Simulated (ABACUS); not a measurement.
# Run report: Pb, band-structure run (part 1 of 2)

Pb (Fm-3m, 1 atom in the cell), computed with Kohn-Sham DFT of a periodic cell, rSCAN, SG15 ONCV 1.2 PBE, no spin polarisation (ABACUS 3.10.1).

The structure derives from an entry of the Crystallography Open Database.

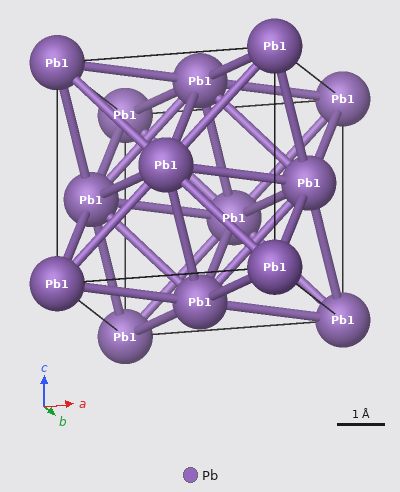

The structure as given in the input (ball-and-stick view of the cell 4 times as large as that of the calculation, set on its symmetry axes, seen at an oblique angle; atoms are numbered from 1 in the order of the input).

The input:
```python
"""ABACUS run from a structure file: ASE reads it, the script writes STRU, KPT and INPUT."""
import re
import subprocess
import spglib
from ase import Atoms
from ase.io import read
from ase.units import Bohr

atoms = read("Pb.cif")
cell, frac, numbers = spglib.standardize_cell((atoms.cell[:], atoms.get_scaled_positions(), atoms.numbers), to_primitive=True, symprec=1e-4)
atoms = Atoms(numbers=numbers, cell=cell, scaled_positions=frac, pbc=True)  # the primitive cell
atoms = atoms[(-atoms.numbers).argsort(kind="stable")]  # ABACUS lists atoms element by element
pseudo = {'Pb': 'Pb_ONCV_PBE-1.2.upf'}
orbital = {}
magmoms = None
kmesh = [6, 6, 6]
params = {
    'suffix': 'Pb',
    'calculation': 'scf',
    'basis_type': 'pw',
    'pseudo_dir': './',
    'symmetry': 1,
    'dft_functional': 'MGGA_X_RSCAN+MGGA_C_RSCAN',
    'ecutwfc': 73,
    'pseudo_rcut': 10,
    'nspin': 1,
    'nbands': 17,
    'ks_solver': 'dav',
    'smearing_method': 'fd',
    'smearing_sigma': 0.00367493,
    'scf_thr': 1e-08,
    'scf_nmax': 100,
    'mixing_type': 'broyden',
    'mixing_beta': 0.7,
    'cal_force': 1,
    'cal_stress': 1,
    'mixing_tau': 1,
    'out_chg': 1,
    'kpar': 4,
}

symbols = atoms.get_chemical_symbols()
elements = list(dict.fromkeys(symbols))
lines = ["ATOMIC_SPECIES"] + [f"{e} {atoms.get_masses()[symbols.index(e)]:.4f} {pseudo[e]}" for e in elements]
if orbital:
    lines += ["", "NUMERICAL_ORBITAL"] + [orbital[e] for e in elements]
lines += ["", "LATTICE_CONSTANT", f"{1 / Bohr:.10f}", "", "LATTICE_VECTORS"]
lines += [" ".join(f"{x:.10f}" for x in v) for v in atoms.cell]
lines += ["", "ATOMIC_POSITIONS", "Direct"]
for e in elements:
    lines += ["", e, "0.0", str(symbols.count(e))]
    for i, p in enumerate(atoms.get_scaled_positions(wrap=False)):
        if symbols[i] == e:
            mag = "" if magmoms is None else " mag " + " ".join(str(x) for x in (magmoms[i] if isinstance(magmoms[i], list) else [magmoms[i]]))
            lines.append(" ".join(f"{x:.10f}" for x in p) + " 1 1 1" + mag)
open("STRU", "w").write("\n".join(lines) + "\n")
open("KPT", "w").write("K_POINTS\n0\nGamma\n%d %d %d 0 0 0\n" % tuple(kmesh))
open("INPUT", "w").write("INPUT_PARAMETERS\n" + "".join(f"{k:<20s}{v}\n" for k, v in params.items()))

done = subprocess.run(['mpirun', '-np', '4', 'abacus'])
if done.returncode:
    raise SystemExit(done.returncode)
log = open("OUT.Pb/running_scf.log").read()
print("final energy (eV):", re.findall(r"FINAL_ETOT_IS (\S+)", log))
```

File Pb.cif:
```
data_Pb
_cell_length_a 4.95004000
_cell_length_b 4.95004000
_cell_length_c 4.95004000
_cell_angle_alpha 90.00000000
_cell_angle_beta 90.00000000
_cell_angle_gamma 90.00000000
_space_group_name_H-M_alt 'Fm-3m'
_space_group_name_Hall '-F 4 2 3'
_space_group_IT_number 225
loop_
_space_group_symop_operation_xyz
'x,y,z'
'-x,-y,-z'
'-y,x,z'
'y,-x,-z'
'-x,-y,z'
'x,y,-z'
'y,-x,z'
'-y,x,-z'
'x,-y,-z'
'-x,y,z'
'-y,-x,-z'
'y,x,z'
'-x,y,-z'
'x,-y,z'
'y,x,-z'
'-y,-x,z'
'z,x,y'
'-z,-x,-y'
'z,-y,x'
'-z,y,-x'
'z,-x,-y'
'-z,x,y'
'z,y,-x'
'-z,-y,x'
'-z,x,-y'
'z,-x,y'
'-z,-y,-x'
'z,y,x'
'-z,-x,y'
'z,x,-y'
'-z,y,x'
'z,-y,-x'
'y,z,x'
'-y,-z,-x'
'x,z,-y'
'-x,-z,y'
'-y,z,-x'
'y,-z,x'
'-x,z,y'
'x,-z,-y'
'-y,-z,x'
'y,z,-x'
'-x,-z,-y'
'x,z,y'
'y,-z,-x'
'-y,z,x'
'x,-z,y'
'-x,z,-y'
'x,y+1/2,z+1/2'
'-x,-y+1/2,-z+1/2'
'-y,x+1/2,z+1/2'
'y,-x+1/2,-z+1/2'
'-x,-y+1/2,z+1/2'
'x,y+1/2,-z+1/2'
'y,-x+1/2,z+1/2'
'-y,x+1/2,-z+1/2'
'x,-y+1/2,-z+1/2'
'-x,y+1/2,z+1/2'
'-y,-x+1/2,-z+1/2'
'y,x+1/2,z+1/2'
'-x,y+1/2,-z+1/2'
'x,-y+1/2,z+1/2'
'y,x+1/2,-z+1/2'
'-y,-x+1/2,z+1/2'
'z,x+1/2,y+1/2'
'-z,-x+1/2,-y+1/2'
'z,-y+1/2,x+1/2'
'-z,y+1/2,-x+1/2'
'z,-x+1/2,-y+1/2'
'-z,x+1/2,y+1/2'
'z,y+1/2,-x+1/2'
'-z,-y+1/2,x+1/2'
'-z,x+1/2,-y+1/2'
'z,-x+1/2,y+1/2'
'-z,-y+1/2,-x+1/2'
'z,y+1/2,x+1/2'
'-z,-x+1/2,y+1/2'
'z,x+1/2,-y+1/2'
'-z,y+1/2,x+1/2'
'z,-y+1/2,-x+1/2'
'y,z+1/2,x+1/2'
'-y,-z+1/2,-x+1/2'
'x,z+1/2,-y+1/2'
'-x,-z+1/2,y+1/2'
'-y,z+1/2,-x+1/2'
'y,-z+1/2,x+1/2'
'-x,z+1/2,y+1/2'
'x,-z+1/2,-y+1/2'
'-y,-z+1/2,x+1/2'
'y,z+1/2,-x+1/2'
'-x,-z+1/2,-y+1/2'
'x,z+1/2,y+1/2'
'y,-z+1/2,-x+1/2'
'-y,z+1/2,x+1/2'
'x,-z+1/2,y+1/2'
'-x,z+1/2,-y+1/2'
'x+1/2,y,z+1/2'
'-x+1/2,-y,-z+1/2'
'-y+1/2,x,z+1/2'
'y+1/2,-x,-z+1/2'
'-x+1/2,-y,z+1/2'
'x+1/2,y,-z+1/2'
'y+1/2,-x,z+1/2'
'-y+1/2,x,-z+1/2'
'x+1/2,-y,-z+1/2'
'-x+1/2,y,z+1/2'
'-y+1/2,-x,-z+1/2'
'y+1/2,x,z+1/2'
'-x+1/2,y,-z+1/2'
'x+1/2,-y,z+1/2'
'y+1/2,x,-z+1/2'
'-y+1/2,-x,z+1/2'
'z+1/2,x,y+1/2'
'-z+1/2,-x,-y+1/2'
'z+1/2,-y,x+1/2'
'-z+1/2,y,-x+1/2'
'z+1/2,-x,-y+1/2'
'-z+1/2,x,y+1/2'
'z+1/2,y,-x+1/2'
'-z+1/2,-y,x+1/2'
'-z+1/2,x,-y+1/2'
'z+1/2,-x,y+1/2'
'-z+1/2,-y,-x+1/2'
'z+1/2,y,x+1/2'
'-z+1/2,-x,y+1/2'
'z+1/2,x,-y+1/2'
'-z+1/2,y,x+1/2'
'z+1/2,-y,-x+1/2'
'y+1/2,z,x+1/2'
'-y+1/2,-z,-x+1/2'
'x+1/2,z,-y+1/2'
'-x+1/2,-z,y+1/2'
'-y+1/2,z,-x+1/2'
'y+1/2,-z,x+1/2'
'-x+1/2,z,y+1/2'
'x+1/2,-z,-y+1/2'
'-y+1/2,-z,x+1/2'
'y+1/2,z,-x+1/2'
'-x+1/2,-z,-y+1/2'
'x+1/2,z,y+1/2'
'y+1/2,-z,-x+1/2'
'-y+1/2,z,x+1/2'
'x+1/2,-z,y+1/2'
'-x+1/2,z,-y+1/2'
'x+1/2,y+1/2,z'
'-x+1/2,-y+1/2,-z'
'-y+1/2,x+1/2,z'
'y+1/2,-x+1/2,-z'
'-x+1/2,-y+1/2,z'
'x+1/2,y+1/2,-z'
'y+1/2,-x+1/2,z'
'-y+1/2,x+1/2,-z'
'x+1/2,-y+1/2,-z'
'-x+1/2,y+1/2,z'
'-y+1/2,-x+1/2,-z'
'y+1/2,x+1/2,z'
'-x+1/2,y+1/2,-z'
'x+1/2,-y+1/2,z'
'y+1/2,x+1/2,-z'
'-y+1/2,-x+1/2,z'
'z+1/2,x+1/2,y'
'-z+1/2,-x+1/2,-y'
'z+1/2,-y+1/2,x'
'-z+1/2,y+1/2,-x'
'z+1/2,-x+1/2,-y'
'-z+1/2,x+1/2,y'
'z+1/2,y+1/2,-x'
'-z+1/2,-y+1/2,x'
'-z+1/2,x+1/2,-y'
'z+1/2,-x+1/2,y'
'-z+1/2,-y+1/2,-x'
'z+1/2,y+1/2,x'
'-z+1/2,-x+1/2,y'
'z+1/2,x+1/2,-y'
'-z+1/2,y+1/2,x'
'z+1/2,-y+1/2,-x'
'y+1/2,z+1/2,x'
'-y+1/2,-z+1/2,-x'
'x+1/2,z+1/2,-y'
'-x+1/2,-z+1/2,y'
'-y+1/2,z+1/2,-x'
'y+1/2,-z+1/2,x'
'-x+1/2,z+1/2,y'
'x+1/2,-z+1/2,-y'
'-y+1/2,-z+1/2,x'
'y+1/2,z+1/2,-x'
'-x+1/2,-z+1/2,-y'
'x+1/2,z+1/2,y'
'y+1/2,-z+1/2,-x'
'-y+1/2,z+1/2,x'
'x+1/2,-z+1/2,y'
'-x+1/2,z+1/2,-y'
loop_
_atom_site_label
_atom_site_type_symbol
_atom_site_symmetry_multiplicity
_atom_site_Wyckoff_symbol
_atom_site_fract_x
_atom_site_fract_y
_atom_site_fract_z
_atom_site_occupancy
Pb1 Pb 4 a 0.0000000000 0.0000000000 0.0000000000 1
```

File INPUT:
```
INPUT_PARAMETERS
suffix              Pb
calculation         scf
basis_type          pw
pseudo_dir          ./
symmetry            1
dft_functional      MGGA_X_RSCAN+MGGA_C_RSCAN
ecutwfc             73
pseudo_rcut         10
nspin               1
nbands              17
ks_solver           dav
smearing_method     fd
smearing_sigma      0.00367493
scf_thr             1e-08
scf_nmax            100
mixing_type         broyden
mixing_beta         0.7
cal_force           1
cal_stress          1
mixing_tau          1
out_chg             1
kpar                4
```

File STRU:
```
ATOMIC_SPECIES
Pb 207.2000 Pb_ONCV_PBE-1.2.upf

LATTICE_CONSTANT
1.8897261258

LATTICE_VECTORS
0.0000000000 2.4750200000 2.4750200000
2.4750200000 0.0000000000 2.4750200000
2.4750200000 2.4750200000 0.0000000000

ATOMIC_POSITIONS
Direct

Pb
0.0
1
0.0000000000 0.0000000000 -0.0000000000 1 1 1
```

File KPT:
```
K_POINTS
0
Gamma
6 6 6 0 0 0
```

Run as:
```bash
OMP_NUM_THREADS=1 python run_abacus.py > log
```

What the program printed:
```
ABACUS v3.10.1

               Atomic-orbital Based Ab-initio Computation at UStc

 ------------------------------------------------------------------------------------

 READING GENERAL INFORMATION
                           global_out_dir = OUT.Pb/
                           global_in_card = INPUT
                               pseudo_dir = ./
                              orbital_dir =
                                    DSIZE = 4
                                    GSIZE = 1

 READING UNITCELL INFORMATION
                                    ntype = 1
                  lattice constant (Bohr) = 1.88973
              lattice constant (Angstrom) = 1

 READING ATOM TYPE 1
                               atom label = Pb
                      L=0, number of zeta = 1
                      L=1, number of zeta = 1
                      L=2, number of zeta = 1
             number of atom for this type = 1

                        TOTAL ATOM NUMBER = 1
DIRECT COORDINATES
    atom                   x                   y                   z     mag                  vx                  vy                  vz
taud_Pb1            0.0000000000        0.0000000000        0.0000000000  0.0000        0.0000000000        0.0000000000        0.0000000000

                          Volume (Bohr^3) = 204.627
                             Volume (A^3) = 30.3225

 Lattice vectors: (Cartesian coordinate: in unit of a_0)
                   +0            +2.47502            +2.47502
             +2.47502                  +0            +2.47502
             +2.47502            +2.47502                  +0
 Reciprocal vectors: (Cartesian coordinate: in unit of 2 pi/a_0)
            -0.202019           +0.202019           +0.202019
            +0.202019           -0.202019           +0.202019
            +0.202019           +0.202019           -0.202019
 The esolver type has been set to : ksdft_pw

                PAO radial cut off (Bohr) = 10

 Read in pseudopotential file is Pb_ONCV_PBE-1.2.upf
                     pseudopotential type = NC
          exchange-correlation functional = PBE
                 nonlocal core correction = 0
                        valence electrons = 14
                                     lmax = 3
                           number of zeta = 0
                     number of projectors = 8
                           L of projector = 0
                           L of projector = 0
                           L of projector = 1
                           L of projector = 1
                           L of projector = 2
                           L of projector = 2
                           L of projector = 3
                           L of projector = 3
 XC functional updated to : MGGA_X_RSCAN+MGGA_C_RSCAN
          exchange-correlation functional = MGGA_X_RSCAN+MGGA_C_RSCAN
     initial pseudo atomic orbital number = 0

 SETUP THE ELECTRONS NUMBER
            electron number of element Pb = 14
      total electron number of element Pb = 14
            AUTOSET number of electrons:  = 14
                           occupied bands = 7
                                   NBANDS = 17
                                   NLOCAL = 9

%%%%%%%%%%%%%%%%%%%%%%%%%%%%%%%%%%%%%%%%%%%%%%%%%%%%%%%%%%%%%%%%%%%%%%%%%%%%%%%%%%%%%%%%%%%%%%%%%%%%%%%%%%
 Warning: the number of valence electrons in pseudopotential > 4 for Pb: [Xe] 4f14 5d10 6s2 6p2
 Pseudopotentials with additional electrons can yield (more) accurate outcomes, but may be less efficient.
 If you're confident that your chosen pseudopotential is appropriate, you can safely ignore this warning.
%%%%%%%%%%%%%%%%%%%%%%%%%%%%%%%%%%%%%%%%%%%%%%%%%%%%%%%%%%%%%%%%%%%%%%%%%%%%%%%%%%%%%%%%%%%%%%%%%%%%%%%%%%

 SETUP THE PLANE WAVE BASIS
 energy cutoff for charge/potential (unit:Ry) = 292
            fft grid for charge/potential = [ 36, 36, 36 ]
                        fft grid division = [ 1, 1, 1 ]
        big fft grid for charge/potential = [ 36, 36, 36 ]
                                     nbxx = 46656
                                     nrxx = 46656

 SETUP PLANE WAVES FOR CHARGE/POTENTIAL
                    number of plane waves = 17153
                         number of sticks = 871

 PARALLEL PW FOR CHARGE/POTENTIAL
     PROC   COLUMNS(POT)             PW
        1            871          17153
 --------------- sum -------------------
        1            871          17153
                            number of |g| = 217
                                  max |g| = 26.2826
                                  min |g| = 0
```
